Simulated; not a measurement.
# MgH2 (P4_2/mnm): V_Mg-V_H, q = −1, part 2 of 2

Aim: the structure, spin and electronic states of V_Mg-V_H in MgH2 (P4_2/mnm) with charge −1. The model is a cell of 72 host atoms with 1 Mg and 1 H taken out.

Plane-wave PAW DFT, PBEsol; relaxation and single points of a defect supercell at fixed charge in a uniform background.

So far: Starting point; Relaxation, PBEsol.

**3. Levels and charges at this geometry**

Level of this step: plane-wave PAW DFT, PBEsol; single point of a charged defect supercell on the structure relaxed with PBEsol.

Defect states can disperse in a cell of this size, so the energy is taken again at a 2×2×2 shifted mesh, on the relaxed structure. This run also reports how far each state near the gap is spread.

The sampling is now a 2×2×2 shifted mesh.

Input file qm1.point/input.yaml:

```yaml
crystal:
  checkpoint: "../qm1.relax.run"
  host: checkpoint
total_charge: -1
basis:
  ecutwfc: 420
  xc_grid: 2
hamiltonian:
  xc: pbesol
kpoints:
  mp_grid: { grid: [2, 2, 2], shift: [0.5, 0.5, 0.5] }
scf:
  occupations: { method: fermi_dirac, width: 0.01 }
  max_iter: 60
output:
  forces: true
  eigenvalues: true
  charged_corrections:
    epsilon: [4.16, 4.16, 4.21]
    static_epsilon: [11.89, 11.89, 8.5]
    defect_position: [0.576114, 0.576114, 0.666667]
  eigenstates: { localisation: true }
  populations: true
  band_densities: [{ bands: [v1, v1] }, { bands: [c1, c1] }]
  write_density: true
  write_potential: true
  volumetric_format: npy
checkpoint:
  read: "../qm1.relax.run"
  write: "../qm1.point.run"
  compress: false
  write_wavefunctions: false
  write_every: 100000
```

Launch:

```bash
> dft run input.yaml --threads 4 --pin off --max-ram 7536MiB --backend cpu --events-out ev --progress --plain --runs-dir out
```

Numbers of over 12 decimals in the logs are rounded to 6 here.

The program printed:

```text
[...]
crystal.checkpoint: the structure is that of <dir>, a `relax` run, at its step 4: its result, under pbesol at a charge of -1 e; 70 atoms read, 0 with a starting moment; crystal.structure_sha256 for this input is
[...]
Crystal: 70 atoms, lattice volume = 723.489 Å³
Basis set: ecut = 420 eV, 14111 PW (Γ), exchange–correlation on 120×120×128 points (8 copies of the dense FFT grid, shifted against one another)
Bands: 209, of which v1, the nominal top of the filled ones, is band 139 counted from 1 (138 counted from 0)
Symmetry: 1 space group operations
[...]
k-points: 4 of 8 (time reversal used)
[...]
Stability of the state it starts from, as read at its close in the unpolarized treatment: not read negative (Ritz values of 1 − χ₀K, real part plus size of imaginary part, from 0.98 to 1.3, by its mixing steps under no symmetry)
[...]
iter 1 solved again at ethr=9.13e-8 eV; its pass at ethr=3.10e-3 eV (dr2=2.54e-4 eV) is discarded
[...]
SCF iter   4: F=-44719.059858 eV  HF=-44719.059858 eV  |F-HF|=1.94e-9  |Δ(HF+E_count)|=   3.86e-7  Δρ=2.17e-6  dr2=2.67e-8  ethr=3.60e-11  ⟨swp⟩=15.8  Hψ=5980  notcnv=0
SCF 1 converged in 4 iterations: F = -44719.059858 eV  dr2 = 2.67e-8
[...]
SCF converged after 4 iterations
Free energy (F): -44719.059858 eV
[...]
Internal energy: -44719.059858 eV  (E = F + TS)
E sigma→0 (E₀):  -44719.059858 eV
Fermi energy:    3.595832 eV
[...]
--- Forces (eV/Å), atoms counted from 1 ---
  atom   1  Mg    -0.00313224    -0.00338445    -0.00416138
  atom   2  Mg    -0.00653493    -0.00612283     0.00212186
  [... 12 atoms left out ...]
  atom  15  H     -0.00209733    -0.00302364    -0.00295258
  [... 12 atoms left out ...]
  atom  28  H      0.00344885    -0.00891210     0.00297395
  [... 5 atoms left out ...]
  atom  34  H      0.00004872    -0.00983214     0.00131266
  [... 13 atoms left out ...]
  atom  48  H     -0.00958062     0.00500849     0.00501646
  [... 5 atoms left out ...]
  atom  54  H     -0.00715313     0.00412210     0.00031935
  [... 1 atom left out ...]
  atom  56  Mg    -0.00339003    -0.00255923    -0.00366648
  [... 4 atoms left out ...]
  atom  61  Mg     0.00644725     0.00676859    -0.00921399
  atom  62  Mg    -0.00196523    -0.00219055     0.00489096
  [... 1 atom left out ...]
  atom  64  H      0.00353675     0.00431284    -0.00749292
  [... 2 atoms left out ...]
  atom  67  Mg     0.00891663     0.00858215     0.00961076
  [... 3 atoms left out ...]
  max |Σ_I F_I| component: 6.33e-5 eV/Å
[...]
F Makov-Payne    = n/a  (the rows are of the electrons' constant alone; dft place-levels tells what screens the charge)
[...]
--- Band table (eV) ---
[...]
[... further k-points left out ...]
--- Löwdin populations: 70 sites ---
  site symbol       q [e]
     0     Mg      8.5632
     1     Mg      8.5666
  [... 12 atoms left out ...]
    14      H      1.6192
  [... 12 atoms left out ...]
    27      H      1.6517
  [... 5 atoms left out ...]
    33      H      1.6515
  [... 13 atoms left out ...]
    47      H      1.6520
  [... 5 atoms left out ...]
    53      H      1.6517
  [... 1 atom left out ...]
    55     Mg      8.5828
  [... 4 atoms left out ...]
    60     Mg      8.5772
    61     Mg      8.5826
  [... 1 atom left out ...]
    63      H      1.6695
  [... 2 atoms left out ...]
    66     Mg      8.5771
  [... 3 atoms left out ...]
  spilling = 0.007617 (of n_electrons = 278.000000)
--- Band densities, each state counted as filled ---
  window                                       electrons  max residual (eV)  cut levels
  bands: [v1, v1]                               2.000000             1.9e-9           0
  bands: [c1, c1]                               2.000000             1.1e-4           0
```

Wall time 41 s (4 threads of Arm Neoverse V1, shared host); peak memory 2.7 GiB.

Under PBEsol at a 2×2×2 shifted mesh the largest force component on this structure is 0.01 eV/Å.

States next to the filling edge at the first k-point, on the run's own zero (eigenstates.tsv). The participation number counts the atoms that a state is spread over, of 70; bands count from 0.

| spin | band | energy (eV) | occupation | participation | largest share on | share |
| --- | --- | --- | --- | --- | --- | --- |
| both | 133 | 1.428 | 2.00 | 14.4 | H22 | 0.16 |
| both | 134 | 1.499 | 2.00 | 24.6 | H15 | 0.10 |
| both | 135 | 1.618 | 2.00 | 32.4 | H15 | 0.09 |
| both | 136 | 1.807 | 2.00 | 12.1 | H34 | 0.14 |
| both | 137 | 1.850 | 2.00 | 12.7 | H15 | 0.25 |
| both | 138 | 1.878 | 2.00 | 13.7 | H48 | 0.13 |
| both | 139 | 5.289 | 0.00 | 20.5 | Mg61 | 0.11 |
| both | 140 | 5.443 | 0.00 | 63.6 | Mg67 | 0.03 |
| both | 141 | 6.067 | 0.00 | 39.5 | H60 | 0.05 |
| both | 142 | 6.230 | 0.00 | 49.7 | Mg61 | 0.04 |
| both | 143 | 6.263 | 0.00 | 51.9 | H18 | 0.04 |

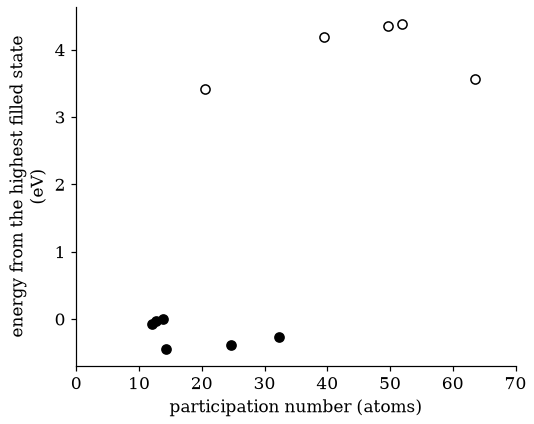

States next to the filling edge at the first k-point: energy against spread. Filled marks are occupied, open marks empty.

Under PBEsol at the first k-point of a 2×2×2 shifted mesh, the highest filled state is spread over 14 of 70 atoms, and the lowest empty one, 3.41 eV above it, is spread over 20 of 70 atoms.

Valence electrons by atom (Löwdin), nearest atoms first, with the excess over far atoms of the same element, which can also hold differences between inequivalent host sites (the log counts sites from 0):

| atom | distance from the centre (Å) | electrons | excess |
| --- | --- | --- | --- |
| H28 | 2.25 | 1.652 | -0.026 |
| H48 | 2.25 | 1.652 | -0.026 |
| H34 | 2.25 | 1.651 | -0.027 |
| H54 | 2.26 | 1.652 | -0.026 |
| Mg61 | 2.84 | 8.577 | 0.006 |
| Mg67 | 2.86 | 8.577 | 0.006 |
| H15 | 2.88 | 1.619 | -0.059 |
| Mg62 | 3.06 | 8.583 | 0.011 |

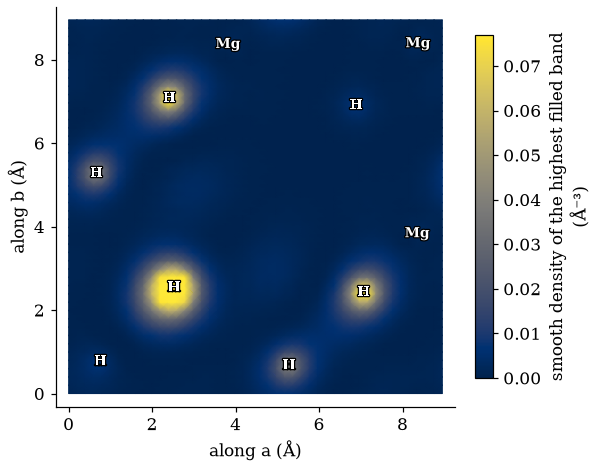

Smooth density of the highest filled band in the ab plane at fractional z = 0.667, through the centre, with atoms of Mg and H within 0.45 Å of it.

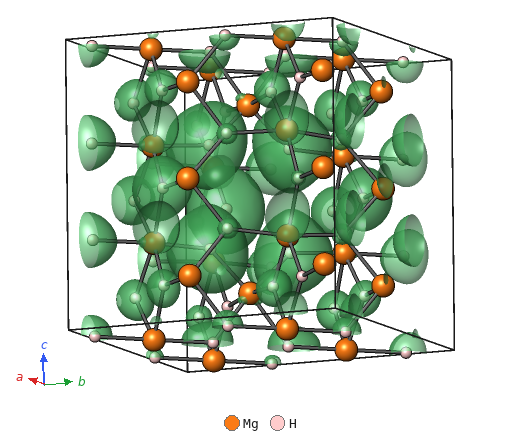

Surface of smooth density of the highest filled band = 0.0045 Å⁻³, which holds about 70 % of the integral of its size.

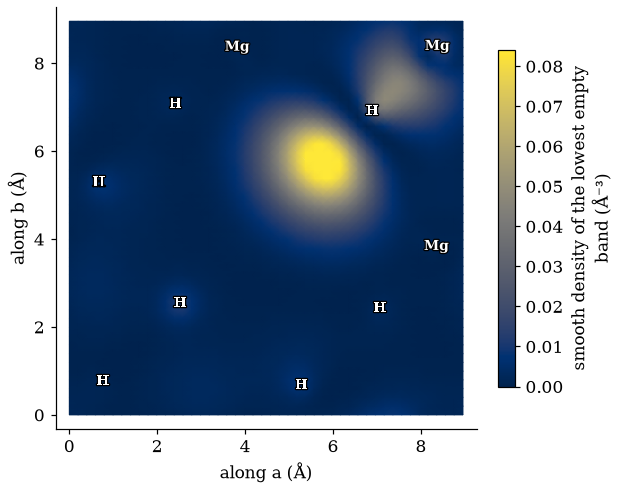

Smooth density of the lowest empty band in the ab plane at fractional z = 0.667, through the centre, with atoms of Mg and H within 0.45 Å of it.

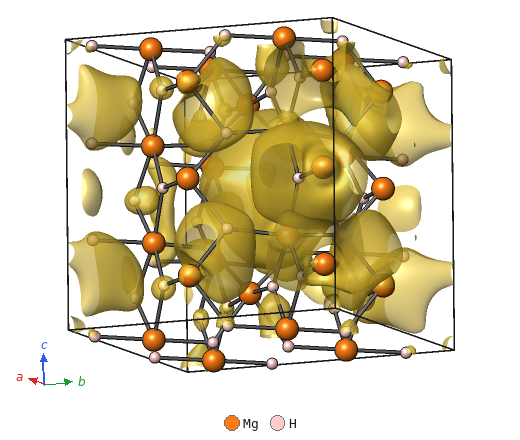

Surface of smooth density of the lowest empty band = 0.0029 Å⁻³, which holds about 70 % of the integral of its size.

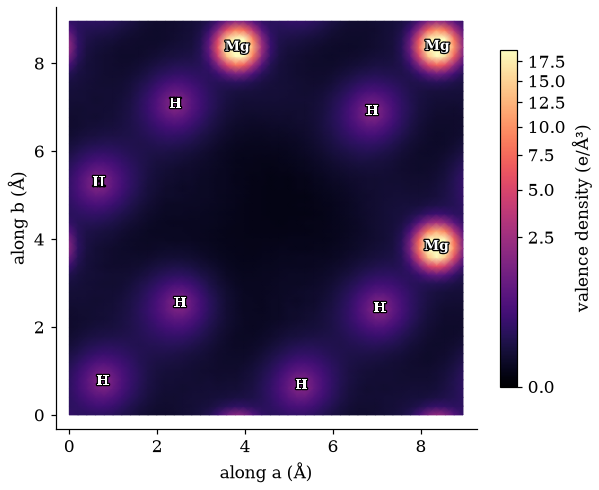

Valence density in the ab plane at fractional z = 0.667, through the centre, with atoms of Mg and H within 0.45 Å of it. It is the smooth field of the valence electrons, not physical close to the nuclei. The colour scale is stretched toward low values.

From the caveats of place-levels on the PBEsol run of this state at a 2×2×2 shifted mesh, each cut to its opening words:

- charge −1: it parts from the run at its places by a charge that spreads by about 2.5 Å along one vector (1.6 Å or more is wide), by its potential at epsilon [4.16, 4.16, [...]
- charge −1: its displacements don't fall off away from the defect: farther atoms stand 0.043 Å off the host's places

**4. Outcome**

```
charge                                                                 : −1
total moment                                                           : none, the run has no spin polarisation
energy gained in the first finished relaxation of this state as set up : 1.35 eV, from the randomly displaced start
largest displacement from the ideal sites                              : 0.19 Å
atoms nearest to the centre                                            : H 2.25, H 2.25, H 2.25, H 2.26, Mg 2.84, Mg 2.86, H 2.88 Å
highest filled state at the first k-point                              : spread over 14 of 70 atoms
lowest empty state at the first k-point                                : 3.41 eV above it, spread over 20 of 70 atoms
```

What this shows: At charge −1 the cell relaxes by 1.35 eV from its start (a figure that depends in part on that start) in its first finished relaxation; after the last one (PBEsol) atoms stand up to 0.19 Å from the ideal sites; at the first k-point the highest filled state is spread over 14 of 70 atoms and the lowest empty one lies 3.41 eV above it. place-levels (PBEsol) holds charge −1 at 0 μB (lowest) and 2 μB (2.07 eV over the lowest), and puts (0/−1) at 1.29 eV (no change of the lowest state) and (−1/−2) at 3.62 eV above the valence top, with a gap of 3.47 eV. The energy fell by 1.349 eV from the randomly displaced start; against the sites as typed, Mg67 ends farthest off, by 0.19 Å, once the mean shift is taken out. Against a neutral run at the same places, place-levels reads the difference in charge as wide (2.48 Å where it is widest against the cell, wide from 1.56 Å); the carrier so read can be that of either run. What this leaves open: the images are only 9.0 Å apart; PBEsol makes the gap too small and tends to spread out bound carriers.

[Logs are printed without paths, hosts, clocks, repeated set-up lines and the standing remarks that a program may print on its own settings, such as how far it seeks lower states.]

[Hosts, paths, dates, database ids (printed as entryN), source tags and the programs' standing remarks are cut or masked in the printed files.]

[A defect's name tells the site on which it was built; relaxed atoms can leave that site.]

[For some hosts the program warned that the k-mesh of the response run may be too coarse for force constants and the static dielectric constant; such warnings are not shown here.]
